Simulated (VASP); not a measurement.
# CoO with optB86b-vdW + U: from relaxation to properties

Wanted: the relaxed cell of CoO and its properties. The steps: magnetic order: ferromagnetic, magnetic order: antiferromagnetic, q = (0, 0, 1/2), magnetic order: antiferromagnetic, q = (1/2, 1/2, 1/2), magnetic order: antiferromagnetic, q = (1/2, 0, 0), the orders side by side, relaxing cell and atoms (optB86b-vdW + U), density, ELF and potential (optB86b-vdW + U), bands along the symmetry lines (optB86b-vdW + U), density of states (optB86b-vdW + U), volume scan with optB86b-vdW + U, fit for optB86b-vdW + U and field gradients at the nuclei (optB86b-vdW + U). The start is a cell from a database of measured crystal structures.

Method: optB86b-vdW, DFT+U (Co d 4 eV), spin-polarised from a ferromagnetic start (one magnetic atom a cell); plane waves and PAW (Co, O), in the first sound run; inputs show where later runs differ, in VASP 6.6.1.

## (1) Starting point

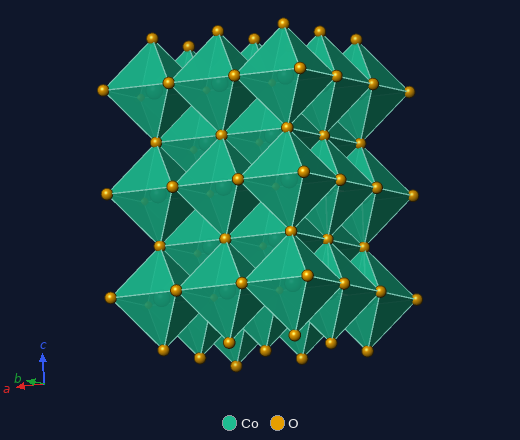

The cell as given, from a free direction (cobalt teal, oxygen orange). 2×2×2 cells are drawn. This picture shows the conventional cell, with its axes. Some periodic images of atoms are drawn too.

## (2) Magnetic order: ferromagnetic

The properties of a magnet depend on its order, so a few collinear patterns are compared first on the cell as listed, beginning with all moments parallel. optB86b-vdW pairs nonlocal correlation with a less repulsive exchange of B86b form. LUSE_VDW switches on a nonlocal correlation term for dispersion. A Hubbard U penalises fractional filling of the localised shell, which semilocal functionals favour.

INCAR reads:

```
SYSTEM = CoO
PREC = Accurate
ENCUT = 520
EDIFF = 1E-06
NELM = 100
ISMEAR = 0
SIGMA = 0.05
LREAL = .FALSE.
ALGO = Normal
GGA = MK
AGGAC = 0
LUSE_VDW = .TRUE.
PARAM1 = 0.1234
PARAM2 = 1
LASPH = .TRUE.
NBANDS = 16
ISPIN = 2
MAGMOM = 2 0
LDAU = .TRUE.
LDAUTYPE = 2
LDAUL = 2 -1
LDAUU = 4 0
LDAUJ = 0 0
LDAUPRINT = 1
LMAXMIX = 4
LORBIT = 11
LWAVE = .FALSE.
LCHARG = .FALSE.
KPAR = 4
ISIF = 2
```

POSCAR reads:

```
CoO
1.0
   -1.5080000000      1.5080000000      2.1072475377
    1.5080000000     -1.5080000000      2.1072475377
    1.5080000000      1.5080000000     -2.1072475377
Co O
1 1
Direct
    0.0000000000      0.0000000000      0.0000000000
    0.5000000000      0.5000000000      0.0000000000
```

KPOINTS reads:

```
Automatic mesh
0
Gamma
10 10 10
0 0 0
```

PAW data sets: Co and O (PBE family, release 64).

Started as:

```
$ mpirun -np 4 vasp_std
```

Log:

```text
[banner, memory and clock lines left out]
running    4 mpi-ranks, on    1 nodes
 distrk:  each k-point on    1 cores,    4 groups
 distr:  one band on    1 cores,    1 groups

 POSCAR found type information on POSCAR CoO
 POSCAR found :  2 types and       2 ions
|                                                                             |
|               ----> ADVICE to this user running VASP <----                  |
|                                                                             |
|     You have switched on vdW-DFT.                                           |
|     This routine was written and supplied by Jiri Klimes. We recommend      |
|     that you carefully read and cite the following publications:            |
|       J. Klimes, D.R. Bowler, A. Michelides                                 |
|          J. Phys.: Cond Matt. 22 022201 (2010)                              |
|       J. Klimes, D.R. Bowler, A. Michelides                                 |
|          Phys. Rev. B. 83, 195131 (2011)                                    |
|     and references therein.                                                 |
|                                                                             |

|                                                                             |
|               ----> ADVICE to this user running VASP <----                  |
|                                                                             |
|     You enforced a specific xc type in the INCAR file but a different       |
|     [... a line on the potential file left out ...]
|     I HOPE YOU KNOW WHAT YOU ARE DOING!                                     |
|                                                                             |

 LDA part: xc-table for (Slater+PW92), standard interpolation
 POSCAR, INCAR and KPOINTS ok, starting setup
 FFT: planning ... GRIDC
 FFT: planning ... GRID_SOFT
 FFT: planning ... GRID
 WAVECAR not read
 entering main loop
       N       E                     dE             d eps       ncg     rms          rms(c)
DAV:   1     0.790997161223E+02    0.79100E+02   -0.68664E+03  6688   0.110E+03
DAV:   2    -0.424692660417E+01   -0.83347E+02   -0.72173E+02  7376   0.229E+02
DAV:   3    -0.833053671148E+01   -0.40836E+01   -0.40423E+01  7792   0.564E+01
DAV:   4    -0.837264914717E+01   -0.42112E-01   -0.42102E-01  8424   0.547E+00
DAV:   5    -0.837366881148E+01   -0.10197E-02   -0.10196E-02  8088   0.837E-01    0.170E+01
DAV:   6    -0.712341684659E+01    0.12503E+01   -0.14144E+01  8544   0.678E+01    0.183E+01
DAV:   7    -0.701898943648E+01    0.10443E+00   -0.24452E+00  7688   0.347E+01    0.864E+00
DAV:   8    -0.723864239427E+01   -0.21965E+00   -0.76283E-01  7744   0.976E+00    0.503E+00
DAV:   9    -0.725760690691E+01   -0.18965E-01   -0.95182E-02  8832   0.711E+00    0.903E-01
DAV:  10    -0.727336293099E+01   -0.15756E-01   -0.31229E-02  8312   0.492E+00    0.363E-01
DAV:  11    -0.728192930129E+01   -0.85664E-02   -0.92938E-03  8672   0.194E+00    0.132E-01
DAV:  12    -0.728214569551E+01   -0.21639E-03   -0.65879E-04  8800   0.343E-01    0.779E-02
DAV:  13    -0.728237925055E+01   -0.23356E-03   -0.16004E-04  8136   0.273E-01    0.309E-02
DAV:  14    -0.728239078542E+01   -0.11535E-04   -0.33209E-05  8272   0.884E-02    0.729E-03
DAV:  15    -0.728239218622E+01   -0.14008E-05   -0.24152E-06  7008   0.174E-02    0.369E-03
DAV:  16    -0.728239208390E+01    0.10232E-06   -0.50217E-07  4144   0.779E-03
   1 F= -.72823921E+01 E0= -.72813377E+01  d E =-.210870E-02  mag=     3.0001
```

It took 44 s on 4 MPI ranks of Intel Xeon Platinum 8175M at 2.50GHz (Skylake/Cascade Lake), shared host; peak memory 1.2 GiB; 2.8 min of CPU time.

Lines that name or quote the potential files are left out of all logs, and their timing lines are given in words.

Parts of OUTCAR (step 2):

```text
ion  position               nearest neighbor table
   1  0.000  0.000  0.000-   2 2.11   2 2.11   2 2.13   2 2.13   2 2.13   2 2.13
   2  0.500  0.500  0.000-   1 2.11   1 2.11   1 2.13   1 2.13   1 2.13   1 2.13

  LATTYP: Found a body centered tetragonal cell.
 ALAT       =     3.0160000000
 C/A-ratio  =     1.3973790038

 Subroutine GETGRP returns: Found 16 space group operations
 (whereof 16 operations were pure point group operations)

The static configuration has the point symmetry D_4h.

 Found    102 irreducible k-points:

   k-points           NKPTS =    102   k-points in BZ     NKDIM =    102   number of bands    NBANDS=     16

   dimension x,y,z NGX =    24 NGY =   24 NGZ =   24
   dimension x,y,z NGXF=    48 NGYF=   48 NGZF=   48

   ENCUT  =  520.0 eV  38.22 Ry    6.18 a.u.   5.57  5.57  5.57*2*pi/ulx,y,z

   NELECT =      15.0000    total number of electrons

 k-points in reciprocal lattice and weights: Automatic mesh
   0.00000000  0.00000000  0.00000000       0.001
   0.10000000  0.00000000  0.00000000       0.008
   0.20000000  0.00000000  0.00000000       0.008
   0.30000000  0.00000000  0.00000000       0.008
   0.40000000  0.00000000  0.00000000       0.008
   0.50000000  0.00000000 -0.00000000       0.004
   0.10000000  0.10000000  0.00000000       0.008
   0.20000000  0.10000000  0.00000000       0.016
   0.30000000  0.10000000 -0.00000000       0.016
[...]
-0.40000000 -0.40000000  0.40000000       0.002
   0.50000000  0.50000000  0.50000000       0.001

atom =   1  type =  1  l = 2

 onsite density matrix

spin component  1

  1.0144  0.0000  0.0000  0.0000  0.0000
  0.0000  0.9720 -0.0000  0.0000  0.0000
  0.0000 -0.0000  1.0184 -0.0000 -0.0000
  0.0000  0.0000 -0.0000  0.9720  0.0000
  0.0000  0.0000 -0.0000  0.0000  0.9695

spin component  2

  0.1228 -0.0000  0.0000 -0.0000 -0.0000
 -0.0000  0.4948  0.0000 -0.0000  0.0000
  0.0000  0.0000  0.1480  0.0000  0.0000
 -0.0000 -0.0000  0.0000  0.4948  0.0000
 -0.0000  0.0000  0.0000  0.0000  0.9625

 occupancies and eigenvectors

  o =  0.1228  v =  0.0000  0.0000  0.0000  0.0000  0.0000  1.0000  0.0000 -0.0000  0.0000  0.0000      0.0000  0.0000  0.0000  0.0000  0.0000  0.0000  0.0000  0.0000  0.0000  0.0000
  o =  0.1480  v =  0.0000  0.0000  0.0000  0.0000  0.0000  0.0000 -0.0000  1.0000 -0.0000  0.0000      0.0000  0.0000  0.0000  0.0000  0.0000  0.0000  0.0000  0.0000  0.0000  0.0000
  o =  0.4948  v =  0.0000  0.0000  0.0000  0.0000  0.0000 -0.0000  0.9997  0.0000  0.0244 -0.0000      0.0000  0.0000  0.0000  0.0000  0.0000  0.0000  0.0000  0.0000  0.0000  0.0000
  o =  0.4948  v =  0.0000  0.0000  0.0000  0.0000  0.0000  0.0000  0.0244 -0.0000 -0.9997 -0.0000      0.0000  0.0000  0.0000  0.0000  0.0000  0.0000  0.0000  0.0000  0.0000  0.0000
  o =  0.9625  v =  0.0000  0.0000  0.0000  0.0000  0.0000  0.0000  0.0000  0.0000  0.0000 -1.0000      0.0000  0.0000  0.0000  0.0000  0.0000  0.0000  0.0000  0.0000  0.0000  0.0000
  o =  0.9695  v =  0.0000  0.0000 -0.0000  0.0000  1.0000  0.0000  0.0000  0.0000  0.0000  0.0000      0.0000  0.0000  0.0000  0.0000  0.0000  0.0000  0.0000  0.0000  0.0000  0.0000
  o =  0.9720  v =  0.0000 -0.5232 -0.0000 -0.8522  0.0000  0.0000  0.0000  0.0000  0.0000  0.0000      0.0000  0.0000  0.0000  0.0000  0.0000  0.0000  0.0000  0.0000  0.0000  0.0000
  o =  0.9720  v =  0.0000  0.8522  0.0000 -0.5232 -0.0000  0.0000  0.0000  0.0000  0.0000  0.0000      0.0000  0.0000  0.0000  0.0000  0.0000  0.0000  0.0000  0.0000  0.0000  0.0000
  o =  1.0144  v =  1.0000  0.0000  0.0000  0.0000  0.0000  0.0000  0.0000  0.0000  0.0000  0.0000      0.0000  0.0000  0.0000  0.0000  0.0000  0.0000  0.0000  0.0000  0.0000  0.0000
  o =  1.0184  v =  0.0000 -0.0000  1.0000 -0.0000  0.0000  0.0000  0.0000  0.0000  0.0000  0.0000      0.0000  0.0000  0.0000  0.0000  0.0000  0.0000  0.0000  0.0000  0.0000  0.0000

 average (electrostatic) potential at core
       1 -81.2168       2 -67.7704

 E-fermi :   7.6756

 spin component 1
 k-point     1 :       0.0000    0.0000    0.0000
  band No.  band energies     occupation
    ...
      5       2.6177      1.00000
      6       3.3409      1.00000
      7       4.8958      1.00000
      8       5.0459      1.00000
      9       5.0459      1.00000
     10       9.0781      0.00000
     11      24.8017      0.00000
     12      24.8017      0.00000
     13      24.9543      0.00000
     14      25.1918      0.00000
    ...

 k-point     2 :       0.1000    0.0000    0.0000
  band No.  band energies     occupation
    ...
      5       2.5602      1.00000
      6       3.2705      1.00000
      7       4.5539      1.00000
      8       5.2581      1.00000
      9       5.3589      1.00000
     10       9.7755      0.00000
     11      22.4389      0.00000
     12      24.6501      0.00000
     13      24.9154      0.00000
     14      26.8364      0.00000
    ...

 k-point     3 :       0.2000    0.0000    0.0000
  band No.  band energies     occupation
    ...
      5       2.7162      1.00000
      6       3.2014      1.00000
      7       4.1999      1.00000
      8       5.8725      1.00000
      9       5.9885      1.00000
     10      11.1227      0.00000
     11      20.1704      0.00000
     12      23.7838      0.00000
     13      24.0426      0.00000
     14      27.2708      0.00000
    ...

 k-point     4 :       0.3000    0.0000    0.0000
  band No.  band energies     occupation
    ...
      5       2.9223      1.00000
      6       3.3115      1.00000
      7       4.2675      1.00000
      8       6.4799      1.00000
      9       6.5981      1.00000
     10      12.3321      0.00000
     11      18.4538      0.00000
     12      22.5221      0.00000
     13      22.7649      0.00000
     14      27.3600      0.00000
    ...

 k-point     5 :       0.4000    0.0000    0.0000
  band No.  band energies     occupation
    ...
      5       3.0943      1.00000
      6       3.4568      1.00000
      7       4.4412      1.00000
      8       6.9093      1.00000
      9       7.0255      1.00000
     10      12.9702      0.00000
     11      17.5627      0.00000
     12      21.5772      0.00000
     13      21.8110      0.00000
     14      27.5511      0.00000
    ...

 k-point     6 :       0.5000    0.0000   -0.0000
  band No.  band energies     occupation
    ...
      5       3.1613      1.00000
      6       3.5189      1.00000
      7       4.5257      1.00000
      8       7.0643      1.00000
      9       7.1793      1.00000
     10      13.0948      0.00000
     11      17.3627      0.00000
     12      21.2353      0.00000
     13      21.4663      0.00000
     14      27.6954      0.00000
    ...

Total vdW correction in eV:      2.7669667

  Total       -0.2778143     -0.2778143     -1.1933978      0.0000000      0.0000000      0.0000000
  in kB      -23.2213241    -23.2213241    -99.7510791      0.0000000      0.0000000      0.0000000
  external PRESSURE =     -48.7312424 kB  Pullay stress =       0.0000000 kB

  energy-cutoff  :      520.00
  volume of cell :       19.17
      direct lattice vectors                 reciprocal lattice vectors
    -1.508000000  1.508000000  2.107247538     0.000000000  0.331564987  0.237276348
     1.508000000 -1.508000000  2.107247538     0.331564987  0.000000000  0.237276348
     1.508000000  1.508000000 -2.107247538     0.331564987  0.331564987  0.000000000

 POSITION                                       TOTAL-FORCE (eV/Angst)
 -----------------------------------------------------------------------------------
      0.00000      0.00000      0.00000        -0.000000      0.000000      0.000000
      0.00000      0.00000      2.10725         0.000000      0.000000      0.000000
 -----------------------------------------------------------------------------------
    total drift:                               -0.000000      0.000000     -0.000000

  FREE ENERGIE OF THE ION-ELECTRON SYSTEM (eV)
  ---------------------------------------------------
  free  energy   TOTEN  =        -7.2823920839 eV

  energy  without entropy=       -7.2802833839  energy(sigma->0) =       -7.28133773

Total vdW correction in eV:      2.7669238

 total charge
# of ion       s       p       d       tot
------------------------------------------
    1        0.302   0.371   7.144   7.817
    2        1.545   3.457   0.000   5.002
--------------------------------------------------
tot          1.848   3.828   7.144  12.819

 magnetization (x)
# of ion       s       p       d       tot
------------------------------------------
    1        0.019   0.017   2.722   2.757
    2        0.022   0.211   0.000   0.234
--------------------------------------------------
tot          0.041   0.228   2.722   2.990

[... 6 further parts left out ...]
```

The PAW data sets were made with PBE, which is usual practice but a small mismatch for other functionals. At this level the cell is under a tension of 4.9 GPa, so at these settings it is away from equilibrium.

This step gave:

```
SCF cycles                                        : 16
electrons                                         : 15
bands                                             : 16
irreducible k-points                              : 102
symmetry operations                               : 16
free energy (TOTEN)                               : -7.282 eV
energy at zero smearing                           : -7.281 eV
Fermi energy                                      : 7.676 eV
pressure                                          : -4.873 GPa
moment of the cell, from the last line of the log : 3.000 μB
metallic                                          : yes
```

Spin moment in the PAW sphere by atom:

```csv
atom,spin moment in the PAW sphere (μB)
Co1,2.76
O2,0.23
```

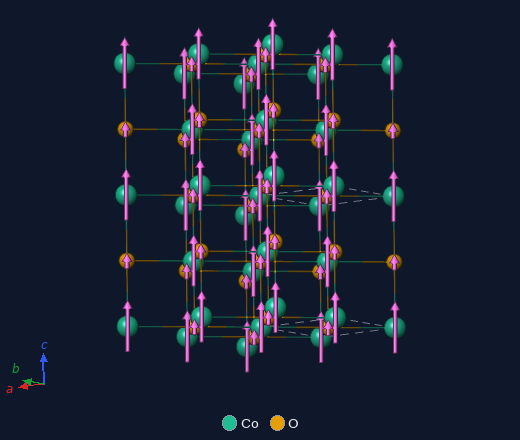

Spin moment in the PAW sphere as arrows, the longest 2.76 μB. Up and down stand for the sign. Arrows give size and sign along the axis of quantisation, drawn up and down the page. Each arrow also spans its atom, so small moments look longer than they are. 2×2×2 conventional cells are drawn. Some periodic images of atoms are drawn too.

The run ends ferromagnetic with a largest moment of 2.76 μB, and the mesh shows no gap.

(Continued in part 2 of 11.)

[Lines on the potential files, build, host, timing and source positions are cut from VASP's logs without a mark.]

[Logs are printed without paths, hosts, clocks, repeated set-up lines and the standing remarks that a program may print on its own settings, such as how far it seeks lower states.]

[Hosts, paths, dates, database ids (printed as entryN), source tags and the programs' standing remarks are cut or masked in the printed files.]

[A measured line is paired with the nearest computed mode of its activity, which favours agreement.]

[In band tables of VASP the shares of atoms and orbitals are scaled to a sum of 1 inside the atoms' spheres.]
